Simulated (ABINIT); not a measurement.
# A GW run on Cu2O (Cuprite) in ABINIT, with inputs changed, part 2 of 2

Aim: change inputs of a GW run on Cu2O (Cuprite) and see what moves.

ABINIT 10.8.3; LDA and many-body steps on it, plane waves. Known limits of the many-body steps: not at the basis limit; d shell near the gap, gap tends to lie low; coarse k mesh.

So far. Step 4 (Broadening of the poles): Against G0W0 in ABINIT (4×4×4 mesh, 91 bands, screening to 108.8 eV, Godby-Needs plasmon pole), the gap moves by +0.000 eV. Step 5 (No symmetry in the self-energy): Against G0W0 in ABINIT (4×4×4 mesh, 91 bands, screening to 108.8 eV, Godby-Needs plasmon pole), the gap moves by +0.000 eV.

The database entry behind the starting cell differs from later determinations by our own check (0.1 to 0.3 % short, probably kX units), so it need not match the best structure at ambient conditions.

In doubt: a PseudoDojo file used here is known to give poor structures and forces, which bears on pressures, cells, forces and phonons.

**6. Fewer bands in the self-energy**

Level of this step: G0W0 on LDA, plane waves, norm-conserving pseudopotentials (ABINIT).

run.abi

```
acell 3*1.0 Angstrom
rprim 
  4.260000000000 0.000000000000 0.000000000000
  0.000000000000 4.260000000000 0.000000000000
  0.000000000000 0.000000000000 4.260000000000
ntypat 2
znucl 29 8
natom 6
typat 1 1 1 1 2 2
xred 
  0.250000000000 0.250000000000 0.250000000000
  0.250000000000 0.750000000000 0.750000000000
  0.750000000000 0.750000000000 0.250000000000
  0.750000000000 0.250000000000 0.750000000000
  0.000000000000 0.000000000000 0.000000000000
  0.500000000000 0.500000000000 0.500000000000
pp_dirpath "pseudos"
pseudos "Cu.upf, O.upf"
ecut 38
ngkpt 4 4 4
nshiftk 1
shiftk 0 0 0
kptopt 1
chksymbreak 0
istwfk *1
occopt 1
irdwfk 1
optdriver 4
nband 54
gwcalctyp 0
ecutsigx 38
symsigma 1
nkptgw 1
kptgw 
  0.0000000000 0.0000000000 0.0000000000
bdgw 
  42 47
ecuteps 4
irdscr 1
ppmodel 1
indata_prefix "in"
outdata_prefix "out"
tmpdata_prefix "tmp"
```

Launch:

```console
OMP_NUM_THREADS=1 mpirun -n 8 abinit run.abi > log
```

What it wrote:

```text
.Version 10.8.3 of ABINIT. v10.8.2 released Aug 2026.

 Symmetries : space group Pn -3 m (#224); Bravais cP (primitive cubic)
[... echo of the input left out ...]
== DATASET  1 ==================================================================
-   mpi_nproc: 8, omp_nthreads: 1 (-1 if OMP is not activated)

--- !DatasetInfo
iteration_state: {dtset: 1, }
dimensions: {natom: 6, nkpt: 10, mband: 54, nsppol: 1, nspinor: 1, nspden: 1, mpw: 5904, }
cutoff_energies: {ecut:  38.0, pawecutdg:  -1.0, }
electrons: {nelect:   8.80000000E+01, charge:   0.00000000E+00, occopt:   1.00000000E+00, tsmear:   1.00000000E-02, }

 SIGMA: Calculation of the GW corrections

 Based on a program developped by R.W. Godby, V. Olevano, G. Onida, and L. Reining.
 Incorporated in ABINIT by V. Olevano, G.-M. Rignanese, and M. Torrent.
.Using double precision arithmetic ; gwpc =  8

[... cell and pseudopotentials left out ...]
--------------------------------------------------------------------------------

 ==== K-mesh for the wavefunctions ====
 Number of points in the irreducible wedge :    10
[... list of points left out ...]
 Together with 48 symmetry operations and time-reversal symmetry
 yields    64 points in the full Brillouin Zone.

 ==== Q-mesh for screening function ====
 Number of points in the irreducible wedge :    10
[... list of points left out ...]
 Together with 48 symmetry operations and time-reversal symmetry
 yields    64 points in the full Brillouin Zone.

 vcoul_init : cutoff-mode = AUXILIARY_FUNCTION
 q-points for optical limit:   1
     1)      0.000010    0.000020    0.000030
 setmesh: FFT mesh size selected  =    48x   48x   48
          total number of points  =       110592

 Number of electrons calculated from density =   88.0000; Expected =   88.0000
[...]
number of k-points in BZ                           64
 number of q-points in BZ                           64
 number of frequencies for dSigma/dE                 9
 frequency step for dSigma/dE [eV]                0.25
 number of omega for Sigma on real axis              0
 max omega for Sigma on real axis  [eV]           0.00
 zcut for avoiding poles [eV]                     0.10

 EPSILON^-1 parameters (SCR file):
 dimension of the eps^-1 matrix on file            203
 dimension of the eps^-1 matrix used               203
 number of plane-waves for wavefunctions          5743
 number of bands                                    91
 number of q-points in IBZ                          10
 number of frequencies                               2
 number of real frequencies                          1
 number of imag frequencies                          1

 matrix elements of self-energy operator (all in [eV])

 Perturbative Calculation

--- !SelfEnergy_ee
iteration_state: {dtset: 1, }
kpoint     : [   0.000,    0.000,    0.000, ]
spin       : 1
KS_gap     :    0.508
QP_gap     :    1.280
Delta_QP_KS:    0.772
data: !SigmaeeData |
     Band     E0 <VxcDFT>   SigX SigC(E0)      Z dSigC/dE  Sig(E)    E-E0       E
       42   5.725 -29.288 -35.274   6.734   0.739  -0.353 -28.736   0.553   6.277
       43   5.725 -29.288 -35.274   6.734   0.739  -0.353 -28.736   0.553   6.277
       44   5.725 -29.288 -35.274   6.734   0.739  -0.353 -28.736   0.553   6.277
       45   6.232 -27.936 -25.506  -0.660   0.748  -0.336 -26.611   1.325   7.558
       46   6.919 -10.402  -6.506  -2.130   0.831  -0.203  -8.934   1.468   8.386
       47   6.919 -10.402  -6.506  -2.130   0.831  -0.203  -8.934   1.468   8.386

== END DATASET(S) ==============================================================
================================================================================

 -outvars: echo values of variables after computation  --------
           etotal      0.0000000000E+00
            nband          54
             nkpt          10
          spgroup         224
 [... the other variables as echoed above ...]

 Calculation completed.
```

Run time: 3.6 s. Hardware: 8 MPI ranks of Arm Neoverse V2, shared host; peak memory 1.9 GiB; 28 s of CPU time.

This step gave:

```
G0W0 gap on the points computed              : 1.281 eV
starting gap on the mesh                     : 0.5080 eV
k of the valence top                         : 0, 0, 0
k of the conduction bottom                   : 0, 0, 0
Z at the valence top                         : 0.739
Z at the conduction bottom                   : 0.748
least direct G0W0 gap on the computed points : 1.281 eV
```

**7. Smaller part of the screening matrix**

run.abi, as its differences from that of step 6:

```diff
@@ -28,3 +28,3 @@
 optdriver 4
-nband 54
+nband 91
 gwcalctyp 0
@@ -37,3 +37,3 @@
   42 47
-ecuteps 4
+ecuteps 2
 irdscr 1
```

What it wrote:

```text
.Version 10.8.3 of ABINIT. v10.8.2 released Aug 2026.

 Symmetries : space group Pn -3 m (#224); Bravais cP (primitive cubic)
[... echo of the input left out ...]
== DATASET  1 ==================================================================
-   mpi_nproc: 8, omp_nthreads: 1 (-1 if OMP is not activated)

--- !DatasetInfo
iteration_state: {dtset: 1, }
dimensions: {natom: 6, nkpt: 10, mband: 91, nsppol: 1, nspinor: 1, nspden: 1, mpw: 5904, }
cutoff_energies: {ecut:  38.0, pawecutdg:  -1.0, }
electrons: {nelect:   8.80000000E+01, charge:   0.00000000E+00, occopt:   1.00000000E+00, tsmear:   1.00000000E-02, }

 SIGMA: Calculation of the GW corrections

 Based on a program developped by R.W. Godby, V. Olevano, G. Onida, and L. Reining.
 Incorporated in ABINIT by V. Olevano, G.-M. Rignanese, and M. Torrent.
.Using double precision arithmetic ; gwpc =  8

[... cell and pseudopotentials left out ...]
--------------------------------------------------------------------------------

 ==== K-mesh for the wavefunctions ====
 Number of points in the irreducible wedge :    10
[... list of points left out ...]
 Together with 48 symmetry operations and time-reversal symmetry
 yields    64 points in the full Brillouin Zone.

 ==== Q-mesh for screening function ====
 Number of points in the irreducible wedge :    10
[... list of points left out ...]
 Together with 48 symmetry operations and time-reversal symmetry
 yields    64 points in the full Brillouin Zone.

 vcoul_init : cutoff-mode = AUXILIARY_FUNCTION
 q-points for optical limit:   1
     1)      0.000010    0.000020    0.000030
 setmesh: FFT mesh size selected  =    48x   48x   48
          total number of points  =       110592

 Number of electrons calculated from density =   88.0000; Expected =   88.0000
[...]
number of k-points in BZ                           64
 number of q-points in BZ                           64
 number of frequencies for dSigma/dE                 9
 frequency step for dSigma/dE [eV]                0.25
 number of omega for Sigma on real axis              0
 max omega for Sigma on real axis  [eV]           0.00
 zcut for avoiding poles [eV]                     0.10

 EPSILON^-1 parameters (SCR file):
 dimension of the eps^-1 matrix on file            203
 dimension of the eps^-1 matrix used                81
 number of plane-waves for wavefunctions          5743
 number of bands                                    91
 number of q-points in IBZ                          10
 number of frequencies                               2
 number of real frequencies                          1
 number of imag frequencies                          1

 matrix elements of self-energy operator (all in [eV])

 Perturbative Calculation

--- !SelfEnergy_ee
iteration_state: {dtset: 1, }
kpoint     : [   0.000,    0.000,    0.000, ]
spin       : 1
KS_gap     :    0.508
QP_gap     :    1.503
Delta_QP_KS:    0.995
data: !SigmaeeData |
     Band     E0 <VxcDFT>   SigX SigC(E0)      Z dSigC/dE  Sig(E)    E-E0       E
       42   5.725 -29.288 -35.274   5.624   0.753  -0.328 -29.561  -0.273   5.452
       43   5.725 -29.288 -35.274   5.624   0.753  -0.328 -29.561  -0.273   5.452
       44   5.725 -29.288 -35.274   5.624   0.753  -0.328 -29.561  -0.273   5.452
       45   6.232 -27.936 -25.506  -1.485   0.764  -0.310 -27.214   0.722   6.954
       46   6.919 -10.402  -6.506  -3.114   0.815  -0.227  -9.764   0.638   7.556
       47   6.919 -10.402  -6.506  -3.114   0.815  -0.227  -9.764   0.638   7.556

== END DATASET(S) ==============================================================
================================================================================

 -outvars: echo values of variables after computation  --------
           etotal      0.0000000000E+00
            nband          91
             nkpt          10
          spgroup         224
 [... the other variables as echoed above ...]

 Calculation completed.
```

It took 3.2 s on 8 MPI ranks; peak memory 1.8 GiB.

This step gave:

- G0W0 gap on the points computed: 1.502 eV
- starting gap on the mesh: 0.5080 eV
- k of the valence top: 0, 0, 0
- k of the conduction bottom: 0, 0, 0
- Z at the valence top: 0.753
- Z at the conduction bottom: 0.764
- least direct G0W0 gap on the computed points: 1.502 eV

**8. A keyword of another program**

run.abi, as its differences from that of step 7:

```diff
@@ -37,5 +37,6 @@
   42 47
-ecuteps 2
+ecuteps 4
 irdscr 1
 ppmodel 1
+ENCUTGW 100
 indata_prefix "in"
```

What it wrote:

```text
.Version 10.8.3 of ABINIT. v10.8.2 released Aug 2026.

 Symmetries : space group Pn -3 m (#224); Bravais cP (primitive cubic)
================================================================================
 Values of the parameters that define the memory need of the present run
     intxc =       0    ionmov =       0      iscf =       7    lmnmax =       6
     lnmax =       6     mgfft =      48  mpssoang =       3    mqgrid =    3001
     natom =       6  nloc_mem =       1    nspden =       1   nspinor =       1
    nsppol =       1      nsym =      48    n1xccc =    2501    ntypat =       2
    occopt =       1   xclevel =       1
-    mband =          91        mffmem =           1         mkmem =           2
       mpw =        5904          nfft =      110592          nkpt =          10
================================================================================
  Rough estimation (10% accuracy) of disk space for files :
================================================================================

--------------------------------------------------------------------------------
------------- Echo of variables that govern the present computation ------------
--------------------------------------------------------------------------------
 -outvars: echo values of preprocessed input variables --------
            acell      1.8897261259E+00  1.8897261259E+00  1.8897261259E+00 Bohr

             bdgw          42      47
      chksymbreak           0
             ecut      3.80000000E+01 Hartree
          ecuteps      4.00000000E+00 Hartree
         ecutsigx      3.80000000E+01 Hartree
          ecutwfn      3.80000000E+01 Hartree
-          fftalg         312
           irdscr           1
           irdwfk           1

              ixc       -1012
[...]
npwsigx        5743
           npwwfn        5743
             nsym          48
           ntypat           2
              occ      2.000000  2.000000  2.000000  2.000000  2.000000  2.000000
                       2.000000  2.000000  2.000000  2.000000  2.000000  2.000000
                       2.000000  2.000000  2.000000  2.000000  2.000000  2.000000
                       2.000000  2.000000  2.000000  2.000000  2.000000  2.000000
[...]
0.000000  0.000000  0.000000  0.000000  0.000000  0.000000
   [... 5 further rows ...]
                       0.000000  0.000000  0.000000  0.000000  0.000000  0.000000
                       0.000000
        optdriver           4
            rprim      4.2600000000E+00  0.0000000000E+00  0.0000000000E+00
[...]
spgroup         224

             xred      2.5000000000E-01  2.5000000000E-01  2.5000000000E-01
[...]
0.0000000000E+00  0.0000000000E+00  0.0000000000E+00
                       5.0000000000E-01  5.0000000000E-01  5.0000000000E-01
            znucl       29.00000    8.00000

================================================================================

 chkinp: Checking input parameters for consistency.

--- !ERROR
message: |
    Found token: `ENCUTGW` in the input file.
    This name is not one of the registered input variable names (see
    Action: check your input file. Perhaps you mistyped the input variable,
    or specified "img", although this was not permitted for this input variable.

--- !ERROR
message: |
    Found token: `ENCUTGW` in the input file.
    This name is not one of the registered input variable names (see
    Action: check your input file. Perhaps you mistyped the input variable,
    or specified "img", although this was not permitted for this input variable.

--- from the log ---
Found token: `ENCUTGW` in the input file.
    This name is not one of the registered input variable names (see
    Action: check your input file. Perhaps you mistyped the input variable,
    or specified "img", although this was not permitted for this input variable.
```

Elapsed: 0.67 s, on 8 MPI ranks; peak memory 0.05 GiB.

The run stopped with an error after 0.67 s.

The program's words: Found token: `ENCUTGW` in the input file. This name is not one of the registered input variable names (see Action: check your input file. Perhaps you mistyped the input variable, or specified "img", although this was not permitted for this input variable.

The fault put into this input: a keyword of another program.

**9. The runs together**

Times are wall times on 8 MPI ranks of Arm Neoverse V2, shared host, good to a factor of about two. A run's time includes the screening step that it read.

```tsv
run	mesh	bands	screening cutoff (eV)	DFT gap (eV)	gap on the mesh (eV)	direct (eV)	ε∞ used	time
base	4×4×4	91	108.8	0.508	1.353	1.353	11.39	43 s
broadening of the poles	4×4×4	91	108.8	0.508	1.353	1.353	11.39	43 s
no symmetry in the self-energy	4×4×4	91	108.8	0.508	1.353	1.353	11.39	53 s
fewer bands in the self-energy	4×4×4	54	108.8	0.508	1.281	1.281	11.39	42 s
smaller part of the screening matrix	4×4×4	91	54.4	0.508	1.502	1.502	11.39	42 s
```

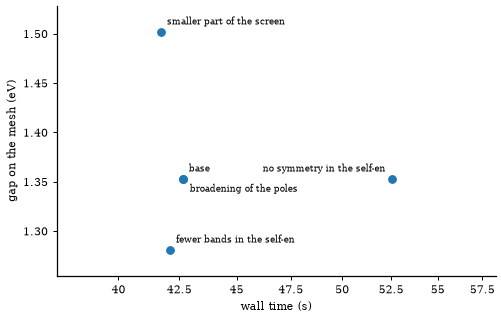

Result against wall time.

**10. What came out**

```yaml
base: 1.353 eV
broadening_of_the_poles: 1.353 eV
no_symmetry_in_the_self_energy: 1.353 eV
fewer_bands_in_the_self_energy: 1.281 eV
smaller_part_of_the_screening_matrix: 1.502 eV
known_limits: not at the basis limit; d shell near the gap, gap tends to lie low; coarse k mesh
```

**Reading.** Broadening of the poles: no change against base (keys changed: zcut). No symmetry in the self-energy: no change against base (keys changed: symsigma). Fewer bands in the self-energy: −0.072 eV against base (keys changed: nband). Smaller part of the screening matrix: +0.149 eV against base (keys changed: ecuteps). Bands and cutoff are finite, so the gap is not at the basis limit. The miss can reach some tenths of an eV and take either sign; the mesh is an error of its own. In the G0W0 runs levels were corrected at 1 k point alone, so a gap called «on the mesh» is the least over those, and an edge elsewhere would be missed. The 4×4×4 mesh is coarse for this cell, which bears on the long-range parts of exchange and screening. A d shell, filled or nearly so, lies near the gap. One-shot GW converges very slowly in bands there, not always from below, and on a semilocal start the gap tends to come out low; starts rich in exact exchange can overshoot instead.

[Paths, hosts, dates, memory and timing lines, banners, echoed tables and standing remarks are left out of the program output.]

[Logs are printed without paths, hosts, clocks, repeated set-up lines and the standing remarks that a program may print on its own settings, such as how far it seeks lower states.]

[Runs of the session that timed out or met a known fault of the program may be left out.]

[Hosts, paths, dates, database ids (printed as entryN), source tags and the programs' standing remarks are cut or masked in the printed files.]

[G0W0 gaps are taken among the corrected bands and points alone; a level outside them can change the order at an edge.]

[Where the unnamed code stands beside ABINIT at settings called matched, ABINIT's density can come from a denser mesh and the files from another edition; pairs whose starting gaps differed by over 0.03 eV were left out, so agreement reads better than it is.]
